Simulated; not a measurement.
# GeH₅O (doublet): correlated methods under varied settings at distance O1–H3 along a hydrogen transfer = 1.064 Å

Aim: run GeH₅O (doublet) at one geometry under a spread of methods and options, and see what each costs and gives.

Program: an electronic-structure code, Gaussian basis. Level of theory: the settings change from run to run. These are calculated values, not measurements.

4 further runs of the same task are left out: 4 that didn't finish.

**1. What is computed**

The geometry derives from fragments relaxed apart (PBE0/def2-TZVP) and kept rigid, so it is no stationary point. A hydrogen atom is moved between rigid fragments. No spin-orbit coupling is included. The filled d shell of Ge may be among the frozen orbitals whatever the setting's name suggests; the logs give the count.

7 atoms, charge 0, spin multiplicity 2.

Atoms are counted from 1 here; the program's logs count them from 0.

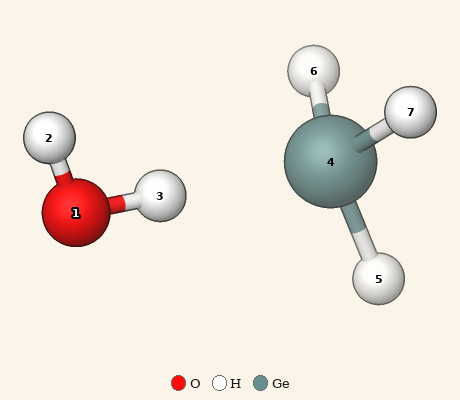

The structure; oxygen red, hydrogen white, germanium teal; atoms are numbered from 1 in the order of the file.

**2. BCCD on UHF/STO-3G**

in.yaml reads:

```yaml
crystal:
  periodic: [false, false, false]
  atoms:
    - {symbol: O, position_ang: [-2.624660, -0.009969, -0.000001]}
    - {symbol: H, position_ang: [-2.873970, 0.916606, -0.000001]}
    - {symbol: H, position_ang: [-1.560660, -0.009969, -0.000001]}
    - {symbol: Ge, position_ang: [0.595340, -0.009969, 0.000000]}
    - {symbol: H, position_ang: [1.064007, -1.475884, 0.000000]}
    - {symbol: H, position_ang: [1.064009, 0.722988, -1.269519]}
    - {symbol: H, position_ang: [1.064008, 0.722988, 1.269520]}
basis:
  gaussian: {orbitals: STO-3G}
magnetization: {spin_polarized: true, initial_magnetization: 1}
correlation: {method: bccd, electrons: outside_noble_gas}
scf: {omitted_lower_state_checks: [cluster_reference]}
output: {forces: true}
```

Launch:

```console
> dft run in.yaml --threads 1 --pin off --events-out ev --progress --plain --max-ram 2502MiB
```

What it wrote:

```text
Functional definition: HF
  name "HF"
  cite "Fock, Z. Phys. 61, 126 (1930) doi:10.1007/BF01340294"
  parent pbe
  exchange = exact_x
  correlation = 0
these checks for a lower state are left out or cut short: cluster_reference
310 factors; integrals over basis functions are off by at most 3.0e-5 eV
mean field evaluation 1: about -57914.7520 eV, gradient 1.5e1 eV
mean field evaluation 2: about -57914.7840 eV, gradient 1.5e1 eV
mean field evaluation 4: about -57916.5745 eV, gradient 1.1e0 eV
mean field evaluation 8: about -57916.5995 eV, gradient 1.7e-2 eV
mean field evaluation 16: about -57912.9618 eV, gradient 5.9e-1 eV
mean field evaluation 32: about -57912.9593 eV, gradient 5.5e-2 eV
mean field -57916.59949574 eV, -2128.3957741872 hartree, gradient 1.6e-6 eV, S^2 0.763912; 3 other end points of the search recorded, 0 dependent functions left out
15 core orbitals not correlated, not the lowest: weight in the atoms' cores, before any rotation towards them, 0.779 or more for the frozen orbitals, at most 0.190 for the correlated occupied ones
reference -57916.59949574 eV, -2128.3957741872 hartree; 8, 7 occupied and 5, 6 virtual orbitals, 310 factors
second order -1.96068199 eV of doubles, -0.00000000 eV of singles
cycle   1  -2.55626415 eV  change   -6.0e-1 eV  update   6.3e-2
cycle   2  -2.88261231 eV  change   -3.3e-1 eV  update   2.6e-2
cycle   3  -2.89607897 eV  change   -1.3e-2 eV  update   6.5e-3
cycle   4  -2.89679327 eV  change   -7.1e-4 eV  update   2.4e-3
cycle   5  -2.89711428 eV  change   -3.2e-4 eV  update   8.3e-4
cycle   6  -2.89691377 eV  change    2.0e-4 eV  update   3.3e-4
cycle   7  -2.89687728 eV  change    3.6e-5 eV  update   1.6e-4
cycle   8  -2.89696304 eV  change   -8.6e-5 eV  update   6.4e-5
cycle   9  -2.89696211 eV  change    9.3e-7 eV  update   2.8e-5
cycle  10  -2.89694638 eV  change    1.6e-5 eV  update   9.6e-6
cycle  11  -2.89694269 eV  change    3.7e-6 eV  update   3.9e-6
cycle  12  -2.89694149 eV  change    1.2e-6 eV  update   1.4e-6
the calculation of the forces begins
Total energy: -57919.49643723 eV, -2128.5022348234 hartree
Atom 0 at    -2.624660    -0.009969    -0.000001 Å, force     1.150261    -4.895235    -0.000000 eV/Å
Atom 1 at    -2.873970     0.916606    -0.000001 Å, force    -0.130277     4.080783     0.000000 eV/Å
Atom 2 at    -1.560660    -0.009969    -0.000001 Å, force    -1.328323     0.800609    -0.000000 eV/Å
Atom 3 at     0.595340    -0.009969     0.000000 Å, force     1.423801    -0.011412     0.000000 eV/Å
Atom 4 at     1.064007    -1.475884     0.000000 Å, force    -0.377091     1.446095    -0.000000 eV/Å
Atom 5 at     1.064009     0.722988    -1.269519 Å, force    -0.369186    -0.710420     1.246779 eV/Å
Atom 6 at     1.064008     0.722988     1.269520 Å, force    -0.369186    -0.710420    -1.246779 eV/Å
Dipole moment:     0.181372     0.247231    -0.000000 e Å
Checks for a lower state left out: cluster_reference
```

Run time: 0.36 s. Hardware: 1 thread of AMD EPYC 9R45, shared host.

From the report: ⟨S²⟩ of the determinant 0.764 (pure doublet: 0.75); correlation -2.8969 eV; largest double amplitude 0.07.

**3. HF/STO-3G**

in.yaml, as its differences from that of step 2:

```diff
@@ -12,5 +12,5 @@
   gaussian: {orbitals: STO-3G}
-magnetization: {spin_polarized: true, initial_magnetization: 1}
-correlation: {method: bccd, electrons: outside_noble_gas}
-scf: {omitted_lower_state_checks: [cluster_reference]}
-output: {forces: true}
+magnetization: {spin_polarized: false, initial_magnetization: 1}
+hamiltonian: {xc: hf}
+scf: {lower_state_search: light}
+output: {orbitals: {seedname: orbitals}}
```

Same command.

What it wrote:

```text
Functional definition: HF
  name "HF"
  cite "Fock, Z. Phys. 61, 126 (1930) doi:10.1007/BF01340294"
  parent pbe
  exchange = exact_x
  correlation = 0
310 factors; integrals over basis functions are off by at most 3.0e-5 eV
mean field evaluation 1: about -57914.7391 eV, gradient 2.0e1 eV
mean field evaluation 2: about -57914.7705 eV, gradient 2.0e1 eV
mean field evaluation 4: about -57916.5254 eV, gradient 1.1e0 eV
mean field evaluation 8: about -57916.5346 eV, gradient 2.6e-5 eV
mean field -57916.53461790 eV, -2128.3933899708 hartree, gradient 7.2e-5 eV, S^2 0.750000; 0 other end points of the search recorded, 0 dependent functions left out
reference -57916.53461790 eV, -2128.3933899708 hartree; 23, 22 occupied and 5, 6 virtual orbitals, 310 factors
Total energy: -57916.53461790 eV, -2128.3933899708 hartree
```

Wall time 0.09 s (1 thread of AMD EPYC 9R45, shared host).

**4. MP2 on ROHF/cc-pVDZ**

in.yaml, as its differences from that of step 3:

```diff
@@ -11,6 +11,5 @@
 basis:
-  gaussian: {orbitals: STO-3G}
+  gaussian: {orbitals: cc-pVDZ, point_charges: [{charge: -0.50, position_ang: [5.167, 0.649, -0.679]}]}
 magnetization: {spin_polarized: false, initial_magnetization: 1}
-hamiltonian: {xc: hf}
-scf: {lower_state_search: light}
-output: {orbitals: {seedname: orbitals}}
+correlation: {method: mp2, electrons: outside_noble_gas}
+accuracy: high
```

Launched as before.

What it wrote:

```text
Functional definition: HF
  name "HF"
  cite "Fock, Z. Phys. 61, 126 (1930) doi:10.1007/BF01340294"
  parent pbe
  exchange = exact_x
  correlation = 0
1418 factors; integrals over basis functions are off by at most 4.5e-9 eV
mean field evaluation 1: about -58584.6314 eV, gradient 3.2e1 eV
mean field evaluation 2: about -58584.6568 eV, gradient 3.2e1 eV
mean field evaluation 4: about -58587.1690 eV, gradient 2.3e0 eV
mean field evaluation 8: about -58587.2067 eV, gradient 9.2e-2 eV
mean field -58587.20680795 eV, -2153.0401383571 hartree, gradient 5.8e-8 eV, S^2 0.750000; 0 other end points of the search recorded, 0 dependent functions left out
mean field evaluation 16: about -58584.6664 eV, gradient 2.3e1 eV
15 core orbitals not correlated: weight in the atoms' cores, before any rotation towards them, 0.999 or more for the frozen orbitals, at most 0.000 for the correlated occupied ones
reference -58587.20680795 eV, -2153.0401383571 hartree; 8, 7 occupied and 43, 44 virtual orbitals, 1418 factors
second order -8.22818558 eV of doubles, -0.03325395 eV of singles
Total energy: -58595.46824748 eV, -2153.3437406600 hartree
```

Wall time 0.96 s (1 thread of AMD EPYC 9R45, shared host).

**5. BCCD(T)/6-31G**

in.yaml, as its differences from that of step 4:

```diff
@@ -11,5 +11,6 @@
 basis:
-  gaussian: {orbitals: cc-pVDZ, point_charges: [{charge: -0.50, position_ang: [5.167, 0.649, -0.679]}]}
-magnetization: {spin_polarized: false, initial_magnetization: 1}
-correlation: {method: mp2, electrons: outside_noble_gas}
+  gaussian: {orbitals: 6-31G, fitting: {mean_field: def2-universal-jkfit}}
+magnetization: {spin_polarized: true, initial_magnetization: 1}
+hamiltonian: {xc: {name: r2SCAN}}
+correlation: {method: bccd_t, electrons: outside_noble_gas}
 accuracy: high
```

Same command.

What it wrote:

```text
Functional definition: r2SCAN
  name "r2SCAN"
  cite "Furness, Kaplan, Ning, Perdew & Sun, J. Phys. Chem. Lett. 11, 8208 (2020) doi:10.1021/acs.jpclett.0c02405"
  cite "Furness, Kaplan, Ning, Perdew & Sun, J. Phys. Chem. Lett. 11, 9248 (2020) doi:10.1021/acs.jpclett.0c03077"
  parent r2scan
  parameter k0 = 0.174
  parameter k1 = 0.065
  parameter a1 = 4.9479
  exchange = r2scan_x(k0 = k0, k1 = k1, a1 = a1)
  correlation = r2scan_c
433 factors; integrals over basis functions are off by at most 8.1e-2 eV
mean field evaluation 1: about -58628.3173 eV, gradient 3.4e1 eV
mean field evaluation 2: about -58628.3225 eV, gradient 3.4e1 eV
mean field evaluation 4: about -58632.0102 eV, gradient 7.9e0 eV
mean field evaluation 8: about -58632.4865 eV, gradient 1.9e-1 eV
mean field evaluation 16: about -58632.4868 eV, gradient 1.1e-4 eV
mean field evaluation 32: about -58602.9707 eV, gradient 2.8e1 eV
mean field -58632.48680596 eV, -2154.7041475921 hartree, gradient 4.3e-8 eV, S^2 0.753116; 1 other end points of the search recorded, 0 dependent functions left out
15 core orbitals not correlated: weight in the atoms' cores, before any rotation towards them, 0.997 or more for the frozen orbitals, at most 0.001 for the correlated occupied ones
reference -58576.89795913 eV, -2152.6612951505 hartree; 8, 7 occupied and 25, 26 virtual orbitals, 433 factors
second order -5.24748384 eV of doubles, -0.25709595 eV of singles
cycle   1  -5.74877055 eV  change   -2.5e-1 eV  update   6.7e-2
cycle   2  -5.96067432 eV  change   -2.1e-1 eV  update   2.7e-2
cycle   3  -6.05281188 eV  change   -9.2e-2 eV  update   1.2e-2
cycle   4  -6.05780093 eV  change   -5.0e-3 eV  update   4.1e-3
cycle   5  -6.05735833 eV  change    4.4e-4 eV  update   1.9e-3
cycle   6  -6.05697118 eV  change    3.9e-4 eV  update   7.3e-4
cycle   7  -6.05687567 eV  change    9.6e-5 eV  update   2.6e-4
cycle   8  -6.05687254 eV  change    3.1e-6 eV  update   9.6e-5
cycle   9  -6.05687327 eV  change   -7.3e-7 eV  update   3.8e-5
cycle  10  -6.05686391 eV  change    9.4e-6 eV  update   1.6e-5
cycle  11  -6.05686162 eV  change    2.3e-6 eV  update   7.3e-6
cycle  12  -6.05686328 eV  change   -1.7e-6 eV  update   2.7e-6
cycle  13  -6.05686435 eV  change   -1.1e-6 eV  update   1.1e-6
cycle  14  -6.05686484 eV  change   -4.8e-7 eV  update   4.1e-7
cycle  15  -6.05686491 eV  change   -7.1e-8 eV  update   1.9e-7
cycle  16  -6.05686483 eV  change    7.4e-8 eV  update   7.4e-8
cycle  17  -6.05686485 eV  change   -1.3e-8 eV  update   3.4e-8
cycle  18  -6.05686484 eV  change    6.0e-9 eV  update   2.1e-8
cycle  19  -6.05686470 eV  change    1.4e-7 eV  update   6.6e-8
cycle  20  -6.05686470 eV  change   -4.1e-9 eV  update   1.9e-8
cycle  21  -6.05686469 eV  change    6.2e-9 eV  update   6.2e-9
cycle  22  -6.05686469 eV  change  -6.2e-10 eV  update   2.5e-9
cycle  23  -6.05686470 eV  change  -5.3e-10 eV  update   1.0e-9
perturbative correction -0.07344312 eV, -0.0026989848 hartree
Total energy: -58583.02826694 eV, -2152.8865798073 hartree
```

It took 4.2 s on 1 thread of AMD EPYC 9R45, shared host; peak memory 0.29 GiB.

From the report: ⟨S²⟩ of the determinant 0.753 (pure doublet: 0.75); correlation -6.1303 eV; largest double amplitude 0.04.

**6. All runs side by side**

| level | correlated | functions | energy (eV) | time |
| --- | --- | --- | --- | --- |
| BCCD on UHF/STO-3G | outside noble gas | 28 | -57919.4964 | 0.36 s |
| HF/STO-3G |  | 28 | -57916.5346 | 0.09 s |
| MP2 on ROHF/cc-pVDZ (beside a point charge) | outside noble gas | 66 | -58595.4682 | 0.96 s |
| BCCD(T)/6-31G (on r2SCAN orbitals) | outside noble gas | 48 | -58583.0283 | 4.2 s |

**7. What came out**

| quantity | value |
| --- | --- |
| runs | 4 |
| quickest | HF/STO-3G, 0.09 s |
| slowest | BCCD(T)/6-31G (on r2SCAN orbitals), 4.2 s |

Total energies in different bases, with other cores or another treatment of relativity can't be set against each other. BCCD(T)/6-31G (on r2SCAN orbitals) took 47 times as long as HF/STO-3G; the jobs differ in more than the method.
